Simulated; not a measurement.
## Single-point calculation, with input and output: C$_{2}$H$_{3}$Te (charge −1)

- system: C$_{2}$H$_{3}$Te, charge −1
- method: RKS PBE-D4/def2-TZVPPD

The geometry was changed on purpose from one at this level: PBE0-D4/def2-TZVPD.

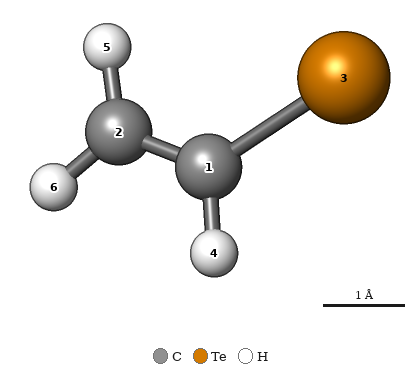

Fig. 1: The structure as given in the input (ball-and-stick view, seen at a tilt; atoms are numbered from 1 in the order of the input). Bond lengths as drawn: C–C 1.34 Å, C–H 1.09 Å and C–Te 2.10 Å.

Input file:
```yaml
crystal:
  periodic: [false, false, false]
  atoms:
    - {symbol: C, position_ang: [0.026095, -0.560881, 0.088663]}
    - {symbol: C, position_ang: [-0.295877, 0.721424, -0.110422]}
    - {symbol: Te, position_ang: [1.935503, -1.420623, 0.199169]}
    - {symbol: H, position_ang: [-0.792953, -1.269361, 0.212142]}
    - {symbol: H, position_ang: [0.464043, 1.486762, -0.242236]}
    - {symbol: H, position_ang: [-1.336811, 1.042679, -0.147317]}
basis:
  gaussian: {orbitals: "def2-TZVPPD.json"}
total_charge: -1
hamiltonian: {xc: pbe, dispersion: d4}
```

Machine: 2 threads of Arm Neoverse V1, 23 GiB of memory available, shared host.

Run as:
```bash
dft run in.yaml --threads 2 --pin off --events-out ev --progress --plain --max-ram 4352MiB
```

The program's output:
```
Functional definition: PBE
  name "PBE"
  cite "Perdew, Burke & Ernzerhof, Phys. Rev. Lett. 77, 3865 (1996) doi:10.1103/PhysRevLett.77.3865"
  parent pbe
  parameter kappa = 0.804
  parameter beta = 0.06672455060314922
  exchange = pbe_x(kappa = kappa, mu = beta*pi^2/3)
  correlation = pbe_c(beta = beta)
974 factors; their error is unknown
mean field evaluation 1: about -9410.7708 eV, gradient 4.0e1 eV
mean field evaluation 2: about -9399.0687 eV, gradient 7.2e1 eV
mean field evaluation 4: about -9414.5812 eV, gradient 6.2e0 eV
mean field evaluation 8: about -9414.6649 eV, gradient 2.4e-1 eV
mean field evaluation 16: about -9414.6455 eV, gradient 3.6e-4 eV
mean field -9414.64552008 eV, -345.9818413869 hartree, gradient 7.4e-5 eV, S^2 0.000000; 0 other end points of the search recorded, 0 dependent functions left out
reference -9414.64557872 eV, -345.9818435420 hartree; 20, 20 occupied and 164, 164 virtual orbitals, 974 factors
Total energy: -9414.78537429 eV, -345.9869809345 hartree
```

Key numbers:

| quantity | value |
| --- | --- |
| outcome | converged |
| total energy | −9414.7854 eV |
| mean-field energy | −9414.6456 eV |
| dispersion energy | −0.1398 eV |
| SCF solution under orbital rotations | stable |
| wall time | 2.4 s (CPU time 4.5 s) |
| peak memory | 0.18 GiB |
